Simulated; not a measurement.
**LiMgBN2 (001): surface energy and levels**

Aim: for LiMgBN2, find the bulk's equilibrium cell, then compute energy, relaxation and work function or band edges of the (001) face.

Method: DFT PBEsol, scalar-relativistic, plane waves, PAW.

2 further runs of the same task are left out: 2 that didn't finish.

## 1. The system as given

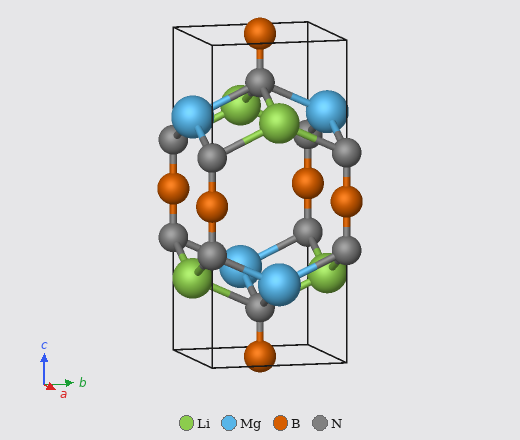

Start, viewed slightly off an axis; lithium green, magnesium blue, boron orange, nitrogen grey. Atoms on the faces are drawn again on the opposite ones. The cell drawn here is the conventional one.

As a file:

```
CELL_PARAMETERS angstrom
-1.90966 1.90966 4.44352
1.90966 -1.90966 4.44352
1.90966 1.90966 -4.44352
ATOMIC_POSITIONS crystal
Li 0.25000 0.75000 0.50000
Mg 0.75000 0.25000 0.50000
B 0.50000 0.50000 0.00000
N 0.65126 0.65126 0.00000
N 0.34874 0.34874 0.00000
```

The structure comes from the Materials Project (structure only).

## 2. Probe: one point at the start

input.yaml

```yaml
crystal:
  lattice:
    - [-1.909656, 1.909656, 4.443522]
    - [1.909656, -1.909656, 4.443522]
    - [1.909656, 1.909656, -4.443522]
  atoms:
    - { symbol: Li, position: [0.25, 0.75, 0.5] }
    - { symbol: Mg, position: [0.75, 0.25, 0.5] }
    - { symbol: B, position: [0.5, 0.5, 0.0] }
    - { symbol: "N", position: [0.6512635, 0.6512635, 0.0] }
    - { symbol: "N", position: [0.3487365, 0.3487365, 0.0] }
basis:
  ecutwfc: 420
kpoints:
  mp_grid: { grid: [6, 6, 6] }
hamiltonian:
  xc: pbesol
scf:
  occupations: { method: gaussian, width: 0.1 }
output:
  forces: true
  stress: true
  eigenvalues: true
```

Started as:

```console
> dft run input.yaml --threads 1 --pin off --max-ram 3072MiB --backend cpu --events-out ev --progress --plain --runs-dir out
```

Log, cut to the lines that bear on the results:

```text
Warning: RAYON_NUM_THREADS=1 ignored (pool sized by the plan → 1); use --threads N
[...]
Pseudopotentials: kind: paw
Pseudopotential: Li, paw, valence charge 3, recommended cutoff 420 eV (normal), Li.paw
Pseudopotential: Mg, paw, valence charge 10, recommended cutoff 420 eV (normal), Mg.paw
Pseudopotential: B, paw, valence charge 3, recommended cutoff 420 eV (normal), B.paw
Pseudopotential: N, paw, valence charge 5, recommended cutoff 420 eV (normal), N.paw
Functional definition: PBEsol
[...]
Crystal: 5 atoms, lattice volume = 64.818 Å³
Basis set: ecut = 420 eV, 1283 PW (Γ), exchange–correlation on 72×72×72 points (8 copies of the dense FFT grid, shifted against one another)
[...]
E sigma→0 (E₀):  -3029.373639 eV
Fermi energy:    4.261723 eV
[...]
--- Forces (eV/Å), atoms counted from 1 ---
  atom   1  Li     0.00000000    -0.00000000     0.00000000
  atom   2  Mg    -0.00000000     0.00000000     0.00000000
  atom   3  B     -0.00000000     0.00000000     0.00000000
  atom   4  N      0.00000000     0.00000000     0.11523111
  atom   5  N     -0.00000000     0.00000000    -0.11523111
[...]
--- Stress (GPa, compression-positive) ---
       -2.059501       0.000000      -0.000000
        0.000000      -2.059501      -0.000000
       -0.000000      -0.000000      -1.372673
  P = ⅓ Tr σ = -1.8306 GPa (-18.306 kbar)
--- Band table (eV; the first three rows and the last of 30) ---
  k-point 0: bands = ["-70.0604", "-39.8457", "-37.0627", "-36.9831", "-36.9831", "-11.2585", "-10.2288", "-1.7281", "0.5292", "0.9024", "0.9024", "1.6538", "1.6538", "5.4956", "8.9615", "10.8415", "10.8415"]
[...]
```

Run time: 2.8 s. Hardware: 1 thread of an x86-64 CPU, shared host; peak memory 0.48 GiB.

The probe gives pressure -1.8 GPa, largest force 0.12 eV/Å, gap on this mesh 2.47 eV. The gap decides the next run's mesh: 10×10×10 points and a smearing of 0.02 eV.

## 3. The relaxation

Changes to input.yaml since step 2:

```diff
@@ -14,3 +14,3 @@
 kpoints:
-  mp_grid: { grid: [6, 6, 6] }
+  mp_grid: { grid: [10, 10, 10] }
 hamiltonian:
@@ -18,3 +18,3 @@
 scf:
-  occupations: { method: gaussian, width: 0.1 }
+  occupations: { method: gaussian, width: 0.02 }
 output:
@@ -23 +23,10 @@
   eigenvalues: true
+  write_density: true
+  write_potential: true
+  elf: true
+  volumetric_format: npy
+relax:
+  adjacent_minimum: "off"
+  f_tol: 0.005
+  max_steps: 80
+  cell: { stress_tol: 0.05 }
```

Started as:

```console
> dft run input.yaml --threads 1 --pin off --max-ram 3072MiB --backend cpu --events-out ev --progress --plain --runs-dir out
```

Log:

```text
Warning: RAYON_NUM_THREADS=1 ignored (pool sized by the plan → 1); use --threads N
Engine: dft, x86_64-unknown-linux-gnu
Pseudopotentials: kind: paw
Pseudopotential: Li, paw, valence charge 3, recommended cutoff 420 eV (normal), Li.paw
Pseudopotential: Mg, paw, valence charge 10, recommended cutoff 420 eV (normal), Mg.paw
Pseudopotential: B, paw, valence charge 3, recommended cutoff 420 eV (normal), B.paw
Pseudopotential: N, paw, valence charge 5, recommended cutoff 420 eV (normal), N.paw
Functional definition: PBEsol
  exchange = pbesol_x
  correlation = pbesol_c
Crystal: 5 atoms, lattice volume = 64.818 Å³
Basis set: ecut = 420 eV, 1283 PW (Γ), exchange–correlation on 72×72×72 points (8 copies of the dense FFT grid, shifted against one another)
Bands: 18, of which v1, the nominal top of the filled ones, is band 13 counted from 1 (12 counted from 0)
Symmetry: 8 space group operations
Space group: I-4m2 (ITA 119), of the structure as read, at distance tolerance 4.0e-5 Å
k-points: 102 of 1000 (time reversal used)
Non-local potential: Li, projectors of the file, l = 0: 3, l = 1: 2, l = 2: 1
Non-local potential: Mg, projectors of the file, l = 0: 3, l = 1: 2, l = 2: 1
Non-local potential: B, projectors of the file, l = 0: 2, l = 1: 2, l = 2: 1
Non-local potential: N, projectors of the file, l = 0: 2, l = 1: 2, l = 2: 1
PAW form: soft (Blöchl's): semilocal exchange-correlation on the pseudo side does not see the compensation charge
PAW frozen core: Mg, regenerated for the run's functional, and the local potential with it (the file was generated under x = pbe(κ = 0.804, μ = 0.2195149727645171), c = pbe(β = 0.06672455060314922))
PAW frozen core: B, regenerated for the run's functional, and the local potential with it (the file was generated under x = pbe(κ = 0.804, μ = 0.2195149727645171), c = pbe(β = 0.06672455060314922))
PAW frozen core: N, regenerated for the run's functional, and the local potential with it (the file was generated under x = pbe(κ = 0.804, μ = 0.2195149727645171), c = pbe(β = 0.06672455060314922))
PAW one-centre angular grid: Li, 110 points (default); XC on 64 Gauss nodes
PAW one-centre angular grid: Mg, 110 points (default); XC on 64 Gauss nodes
PAW one-centre angular grid: B, 110 points (default); XC on 64 Gauss nodes
PAW one-centre angular grid: N, 110 points (default); XC on 64 Gauss nodes
Initial density: superposition of atomic densities (neutral atoms: chi_scale 0, normalization atom), corrected by the library's trained network
Initial wavefunctions: pseudopotential atomic-orbital guess
Functional: x = pbesol(κ = 0.804, μ = 0.12345679012345678), c = pbesol(β = 0.046)
SCF iter   1: F=—  HF=-3029.387053 eV  |F-HF|=—  |Δ(HF+E_count)|=         —  Δρ=8.83e-3  dr2=5.38e-2  ethr=1.77e-3  ⟨swp⟩=6.1  Hψ=9595  notcnv=0
preconditioner: auto → none  [insulator: Δε(μ)=2.305 eV  Ē_g=11.974 eV  σ=0.020 eV  W_gap=1.00  n_scr=14 (ndim 8)  ℏωp=18.4 eV  f_vac=0.112  D(μ)=0.00/eV (n_scr^D=0)  ε∞_Penn≈3.4]
SCF iter   2: F=—  HF=-3029.376112 eV  |F-HF|=—  |Δ(HF+E_count)|=   1.09e-2  Δρ=4.37e-3  dr2=1.20e-2  ethr=2.07e-4  ⟨swp⟩=2.0  Hψ=3788  notcnv=0  defer=102
SCF iter   3: F=—  HF=-3029.373194 eV  |F-HF|=—  |Δ(HF+E_count)|=   2.92e-3  Δρ=7.80e-4  dr2=2.83e-4  ethr=4.62e-5  ⟨swp⟩=2.0  Hψ=2946  notcnv=0  defer=102
SCF iter   4: F=—  HF=-3029.373549 eV  |F-HF|=—  |Δ(HF+E_count)|=   3.55e-4  Δρ=2.79e-4  dr2=4.27e-5  ethr=1.09e-6  ⟨swp⟩=2.0  Hψ=3317  notcnv=0  defer=102
SCF iter   5: F=—  HF=-3029.373689 eV  |F-HF|=—  |Δ(HF+E_count)|=   1.41e-4  Δρ=6.12e-5  dr2=2.50e-6  ethr=1.64e-7  ⟨swp⟩=2.0  Hψ=3201  notcnv=0  defer=102
SCF iter   6: F=-3029.373704 eV  HF=-3029.373704 eV  |F-HF|=3.01e-7  |Δ(HF+E_count)|=   1.46e-5  Δρ=7.60e-6  dr2=5.66e-8  ethr=3.85e-10  ⟨swp⟩=11.6  Hψ=14358  notcnv=0
SCF 1 converged in 6 iterations: F = -3029.373704 eV  dr2 = 5.66e-8
relax step   1: F+E_penalty+E_count = -3029.37370438 eV  Δ(F+E_penalty+E_count) = +0.000e0 eV  max|allowed force component| = 1.153e-1 eV/Å  Δτ_max = 0.0000 Å  P = -1.832 GPa  Ω = 64.818 Å³  (6 SCF iters, dr2 threshold 1.00e-7 eV, accepted)
Crystal: 5 atoms, lattice volume = 63.997 Å³
Basis set: ecut = 420 eV, 1267 PW (Γ), exchange–correlation on 72×72×72 points (8 copies of the dense FFT grid, shifted against one another)
Initial density: handed on by an earlier stage of this run
Initial wavefunctions: those handed on with the density
iter 1 solved again at ethr=1.29e-5 eV; its pass at ethr=3.10e-3 eV (dr2=3.35e-3 eV) is discarded
SCF iter   1: F=—  HF=-3029.384000 eV  |F-HF|=—  |Δ(HF+E_count)|=         —  Δρ=1.75e-3  dr2=3.17e-3  ethr=1.29e-5  ⟨swp⟩=1.0  Hψ=9087  notcnv=0
preconditioner: auto → none  [insulator: Δε(μ)=2.521 eV  Ē_g=12.150 eV  σ=0.020 eV  W_gap=1.00  n_scr=14 (ndim 8)  ℏωp=18.6 eV  f_vac=0.108  D(μ)=0.00/eV (n_scr^D=0)  ε∞_Penn≈3.3]
SCF iter   2: F=—  HF=-3029.383463 eV  |F-HF|=—  |Δ(HF+E_count)|=   5.37e-4  Δρ=1.30e-3  dr2=9.92e-4  ethr=1.22e-5  ⟨swp⟩=2.0  Hψ=3162  notcnv=0
SCF iter   3: F=—  HF=-3029.383216 eV  |F-HF|=—  |Δ(HF+E_count)|=   2.47e-4  Δρ=2.27e-4  dr2=4.69e-5  ethr=3.81e-6  ⟨swp⟩=2.0  Hψ=2571  notcnv=0
SCF iter   4: F=—  HF=-3029.383225 eV  |F-HF|=—  |Δ(HF+E_count)|=   8.57e-6  Δρ=3.67e-5  dr2=1.08e-6  ethr=1.80e-7  ⟨swp⟩=2.3  Hψ=2478  notcnv=0
SCF iter   5: F=-3029.383226 eV  HF=-3029.383226 eV  |F-HF|=1.02e-9  |Δ(HF+E_count)|=   9.18e-7  Δρ=1.21e-5  dr2=1.01e-7  ethr=1.92e-9  ⟨swp⟩=10.9  Hψ=13357  notcnv=0
SCF 2 converged in 5 iterations: F = -3029.383226 eV  dr2 = 1.01e-7
relax step   2: F+E_penalty+E_count = -3029.38322557 eV  Δ(F+E_penalty+E_count) = -9.521e-3 eV  max|allowed force component| = 5.720e-2 eV/Å  Δτ_max = 0.0031 Å  P = -0.902 GPa  Ω = 63.997 Å³  energy of the carried Pulay correction = +1.626e-3 eV  (5 SCF iters, dr2 threshold 5.00e-7 eV, accepted)
Crystal: 5 atoms, lattice volume = 63.194 Å³
Basis set: ecut = 420 eV, 1259 PW (Γ), exchange–correlation on 72×72×72 points (8 copies of the dense FFT grid, shifted against one another)
iter 1 solved again at ethr=1.21e-5 eV; its pass at ethr=3.10e-3 eV (dr2=3.14e-3 eV) is discarded
SCF iter   1: F=—  HF=-3029.388089 eV  |F-HF|=—  |Δ(HF+E_count)|=         —  Δρ=1.70e-3  dr2=2.93e-3  ethr=1.21e-5  ⟨swp⟩=2.0  Hψ=10184  notcnv=0
preconditioner: auto → none  [insulator: Δε(μ)=2.553 eV  Ē_g=12.207 eV  σ=0.020 eV  W_gap=1.00  n_scr=14 (ndim 8)  ℏωp=18.7 eV  f_vac=0.105  D(μ)=0.00/eV (n_scr^D=0)  ε∞_Penn≈3.3]
SCF iter   2: F=—  HF=-3029.387598 eV  |F-HF|=—  |Δ(HF+E_count)|=   4.90e-4  Δρ=1.26e-3  dr2=9.19e-4  ethr=1.13e-5  ⟨swp⟩=2.0  Hψ=3162  notcnv=0
SCF iter   3: F=—  HF=-3029.387369 eV  |F-HF|=—  |Δ(HF+E_count)|=   2.30e-4  Δρ=2.23e-4  dr2=4.33e-5  ethr=3.53e-6  ⟨swp⟩=2.0  Hψ=2557  notcnv=0
SCF iter   4: F=—  HF=-3029.387376 eV  |F-HF|=—  |Δ(HF+E_count)|=   6.87e-6  Δρ=3.68e-5  dr2=1.06e-6  ethr=1.66e-7  ⟨swp⟩=2.5  Hψ=2524  notcnv=0
SCF iter   5: F=-3029.387376 eV  HF=-3029.387376 eV  |F-HF|=9.61e-10  |Δ(HF+E_count)|=   7.01e-7  Δρ=1.24e-5  dr2=9.89e-8  ethr=1.92e-9  ⟨swp⟩=10.7  Hψ=13165  notcnv=0
SCF 3 converged in 5 iterations: F = -3029.387376 eV  dr2 = 9.89e-8
relax step   3: F+E_penalty+E_count = -3029.38737647 eV  Δ(F+E_penalty+E_count) = -4.151e-3 eV  max|allowed force component| = 8.654e-3 eV/Å  Δτ_max = 0.0017 Å  P = +0.034 GPa  Ω = 63.194 Å³  energy of the carried Pulay correction = +3.237e-3 eV  (5 SCF iters, dr2 threshold 5.00e-7 eV, accepted)
[... 9 lines left out ...]
relax step   4: F+E_penalty+E_count = -3029.38734067 eV  Δ(F+E_penalty+E_count) = +3.580e-5 eV  max|allowed force component| = 3.636e-3 eV/Å  Δτ_max = 0.0006 Å  P = -0.000 GPa  Ω = 63.218 Å³  energy of the carried Pulay correction = +3.187e-3 eV  (5 SCF iters, dr2 threshold 8.18e-9 eV, accepted)
[... 10 lines left out ...]
relax step   5: F+E_penalty+E_count = -3029.38446651 eV  Δ(F+E_penalty+E_count) = +2.874e-3 eV  max|allowed force component| = 3.377e-3 eV/Å  Δτ_max = 0.0000 Å  P = -0.072 GPa  Ω = 63.218 Å³  stress off target by 7.86e-2 GPa  SCF on the basis re-selected at this cell (its energy is not comparable with the rows above)  (6 SCF iters)
[... 10 lines left out ...]
relax step   6: F+E_penalty+E_count = -3029.38458779 eV  Δ(F+E_penalty+E_count) = -1.213e-4 eV  max|allowed force component| = 3.474e-2 eV/Å  Δτ_max = 0.0006 Å  P = +0.065 GPa  Ω = 63.155 Å³  energy of the carried Pulay correction = +1.305e-4 eV  (5 SCF iters, dr2 threshold 1.54e-8 eV, rejected (line search))
[... 10 lines left out ...]
relax step   7: F+E_penalty+E_count = -3029.38454324 eV  Δ(F+E_penalty+E_count) = -7.672e-5 eV  max|allowed force component| = 3.109e-4 eV/Å  Δτ_max = 0.0000 Å  P = -0.025 GPa  Ω = 63.186 Å³  energy of the carried Pulay correction = +6.691e-5 eV  (6 SCF iters, accepted)
iter 1 solved again at ethr=2.94e-8 eV; its pass at ethr=3.10e-3 eV (dr2=7.66e-6 eV) is discarded
SCF iter   1: F=—  HF=-3029.384469 eV  |F-HF|=—  |Δ(HF+E_count)|=         —  Δρ=2.67e-6  dr2=6.81e-10  ethr=2.94e-8  ⟨swp⟩=3.6  Hψ=14731  notcnv=0
eigensolver tolerance schedule: the retry pair's looser diagonalisation over-reported the residual by 11236.23 of it (diagonalisation noise at 0.12 of the residual, at the tolerance the schedule requests for it); recorded, not acted on — ethr = c·dr2/N_el stays at c = 1.0e-1
preconditioner: auto → none  [insulator: Δε(μ)=2.534 eV  Ē_g=12.193 eV  σ=0.020 eV  W_gap=1.00  n_scr=14 (ndim 8)  ℏωp=18.7 eV  f_vac=0.109  D(μ)=0.00/eV (n_scr^D=0)  ε∞_Penn≈3.3]
SCF iter   2: F=—  HF=-3029.384473 eV  |F-HF|=—  |Δ(HF+E_count)|=   4.21e-6  Δρ=1.27e-6  dr2=1.99e-10  ethr=2.62e-12  ⟨swp⟩=3.3  Hψ=4139  notcnv=0
SCF iter   3: F=-3029.384473 eV  HF=-3029.384473 eV  |F-HF|=1.30e-10  |Δ(HF+E_count)|=  4.27e-10  Δρ=5.66e-7  dr2=2.63e-11  ethr=1.00e-12  ⟨swp⟩=5.2  Hψ=9899  notcnv=0
SCF 8 converged in 3 iterations: F = -3029.384473 eV  dr2 = 2.63e-11
relax step   8: F+E_penalty+E_count = -3029.38447271 eV  Δ(F+E_penalty+E_count) = +7.052e-5 eV  max|allowed force component| = 2.736e-4 eV/Å  Δτ_max = 0.0000 Å  P = -0.026 GPa  Ω = 63.186 Å³  stress off target by 2.99e-2 GPa  SCF on the basis re-selected at this cell (its energy is not comparable with the rows above)  (3 SCF iters)
basis re-selected at this cell: Δ(F+E_penalty+E_count) = +7.052e-5 eV, ΔP = -0.001 GPa vs the last step (what re-selecting the basis moved, of the pressure what is left beyond the Pulay correction that the steps carried, after the strain that the cell walked since its last selection, with what the two solves' SCF thresholds leave and, on support functions, any second-order correction that the steps lacked; it is no measure of the basis error at this ecutwfc). This SCF's stress stands 2.99e-2 GPa from its target on what of the cell is left free (relax.cell.stress_tol is 5.00e-2 GPa) and its largest allowed force component is 2.74e-4 eV/Å (relax.f_tol is 5.00e-3 eV/Å): within both
SCF converged after 3 iterations
Free energy (F): -3029.384473 eV
Harris-Foulkes:  -3029.384473 eV  (|F-HF|=1.30e-10)
Internal energy: -3029.384473 eV  (E = F + TS)
E sigma→0 (E₀):  -3029.384473 eV
Fermi energy:    4.467539 eV
--- Per-component energies (eV) ---
  E_band       = -473.851213
  E_kinetic    = 409.726801
  E_local      = -2610.212224  (includes V_loc(G=0)·N_el)
  E_nonlocal   = 167.651666
  E_hartree    = 939.547033
  E_xc         = -190.555313
  E_vxc        = -241.272067  (∫ρ·V_xc dr)
  E_paw        = -621.316503  (= ΣΔE_a)
  E_vpaw       = -78.839622  (= ΣTr[D̂ρ^β])
  E_aug_tail   = 0.000221  (compensation charges beyond the density's cutoff)
  E_ewald      = -1124.355923
  E_core_change = 0.129771  (= ΣΔE_core)
  E_smearing   = -0.000000  (= −TS)
  E_closure    = -0.000000  (closes the sum)
  Σ components = -3029.384473   (vs F -3029.384473, Δ=0.00e0)
--- Forces (eV/Å), atoms counted from 1 ---
  atom   1  Li     0.00000000     0.00000000     0.00000000
  atom   2  Mg    -0.00000000     0.00000000     0.00000000
  atom   3  B     -0.00000000     0.00000000     0.00000000
  atom   4  N      0.00000000     0.00000000    -0.00027359
  atom   5  N     -0.00000000     0.00000000     0.00027359
  max |Σ_I F_I| component: 1.73e-17 eV/Å
--- Stress (GPa, compression-positive) ---
       -0.029937       0.000000      -0.000000
        0.000000      -0.029937       0.000000
       -0.000000       0.000000      -0.017025
  P = ⅓ Tr σ = -0.0256 GPa (-0.256 kbar)
--- Band table (eV; the first three rows and the last of 102) ---
  k-point 0: bands = ["-69.7600", "-39.5916", "-36.7624", "-36.6847", "-36.6847", "-11.1397", "-10.0820", "-1.6005", "0.6866", "1.0774", "1.0774", "1.7942", "1.7942", "5.7343", "9.1860", "11.0687", "11.0687", "11.5397"]
  k-point 1: bands = ["-69.7600", "-39.5915", "-36.7624", "-36.6851", "-36.6850", "-11.0961", "-10.0913", "-1.5715", "0.4825", "0.8382", "0.9921", "1.7333", "1.9980", "6.1981", "9.4803", "10.6089", "10.7169", "12.2467"]
  k-point 2: bands = ["-69.7600", "-39.5911", "-36.7622", "-36.6861", "-36.6858", "-10.9799", "-10.1167", "-1.4939", "0.1776", "0.3592", "0.7542", "1.5810", "2.3249", "7.1970", "10.0709", "10.1065", "10.4875", "12.9744"]
  k-point 101: bands = ["-69.7600", "-39.5916", "-36.7625", "-36.6847", "-36.6847", "-10.6936", "-10.5921", "-0.8166", "-0.4624", "0.2524", "0.2524", "3.2007", "3.2007", "6.6466", "9.6363", "9.7592", "9.7592", "11.7729"]
--- Relaxed structure (6 steps of the walk, 5 accepted, 2 SCFs on fresh bases) ---
  F+E_penalty+E_count = -3029.38447271 eV   max|allowed force component| = 2.736e-4 eV/Å   (the final SCF, on the basis selected at the relaxed cell)
  cell:  # Å, volume = 63.1857 Å³
    - [-1.88958404955359, 1.88958404955359, 4.424118183323135]
    - [1.88958404955359, -1.88958404955359, 4.424118183323135]
    - [1.88958404955359, 1.88958404955359, -4.424118183323135]
  atoms:
    - { symbol: Li, position: [0.24999999999999997, 0.7499999999999999, 0.49999999999999994] }
    - { symbol: Mg, position: [0.7499999999999999, 0.24999999999999997, 0.49999999999999994] }
    - { symbol: B, position: [0.49999999999999994, 0.49999999999999994, -2.516426085346898e-34] }
    - { symbol: N, position: [0.6517419864119389, 0.6517419864119389, -1.0458644019411572e-33] }
    - { symbol: N, position: [0.348258013588061, 0.348258013588061, 5.272149836771518e-34] }
```

It took 82 s on 1 thread of an x86-64 CPU, shared host; peak memory 0.59 GiB.

Relaxation path:

```csv
step,energy from step 1 (eV/cell),largest force component (eV/Å),pressure (GPa),volume (Å³)
1,0.0000,0.1153,-1.83,64.82
2,-0.0095,0.0572,-0.90,64.00
3,-0.0137,0.0087,0.03,63.19
4,-0.0136,0.0036,0.00,63.22
5,-0.0108,0.0034,-0.07,63.22
6,-0.0109,0.0347,0.07,63.16
7,-0.0108,0.0003,-0.02,63.19
8,-0.0108,0.0003,-0.03,63.19
```

Step 1 is the start. Steps 5, 8 each repeat the geometry before them on a plane-wave basis chosen anew, so the energy can jump there without any move. Step 6 was tried and not accepted.

Lengths and angles in the start's conventional setting:

|  | before | after | change |
| --- | --- | --- | --- |
| a (Å) | 3.819 | 3.779 | -1.1 % |
| b (Å) | 3.819 | 3.779 | -1.1 % |
| c (Å) | 8.887 | 8.848 | -0.4 % |
| volume (Å³/atom) | 12.96 | 12.64 | -2.5 % |
| shortest distance (Å) | 1.344 | 1.343 | -0.1 % |
| space group (0.01 Å) | I-4m2 | I-4m2 | same |

The run keeps the 8 symmetry operations of the start, so it could not have lowered the symmetry.

Axes a, b and c in the maps are those of this run's conventional cell (a, b, c = 3.779, 3.779, 8.848 Å).

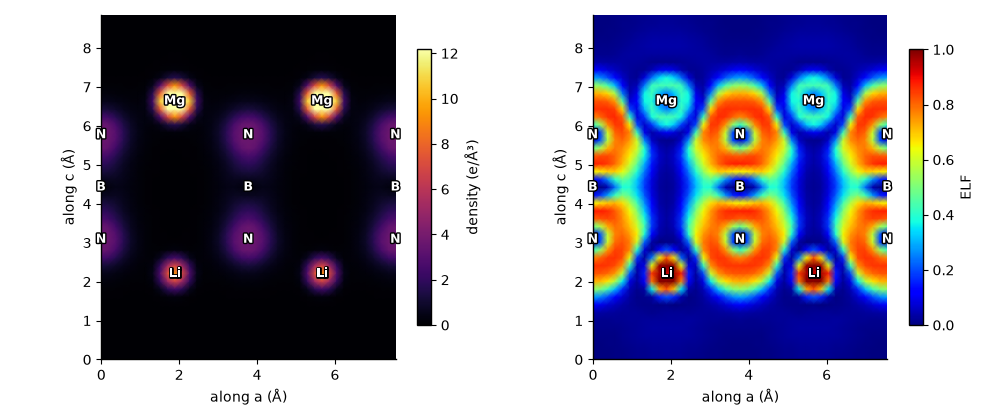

Density (left) and ELF (right) in a lattice plane of the grid's cell (edges 3.78 and 8.85 Å, at 0.000 of the third edge), which holds Li and Mg and B and N. Only atoms in the plane are labelled; the density scale stops at 12.17 e/Å³. Both are smooth fields of the valence electrons: close to the nuclei they are not physical.

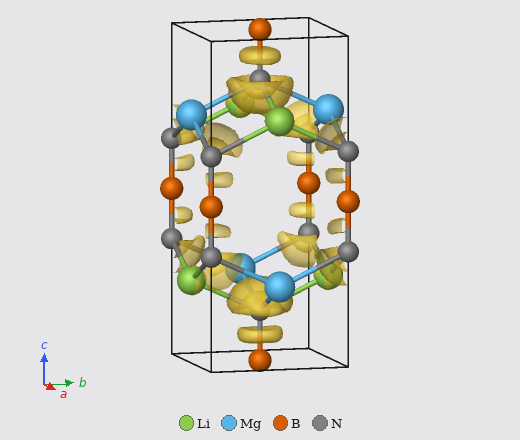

Surface of ELF = 0.81, drawn in one cell.

Maxima of ELF outside the ion cores: 0.88 on the B–N line, 0.6 Å from B; 0.87 on the N–Mg line, 0.7 Å from N; 0.86 in the shell around N, 0.7 Å from N.

[end of part 1 of 4]
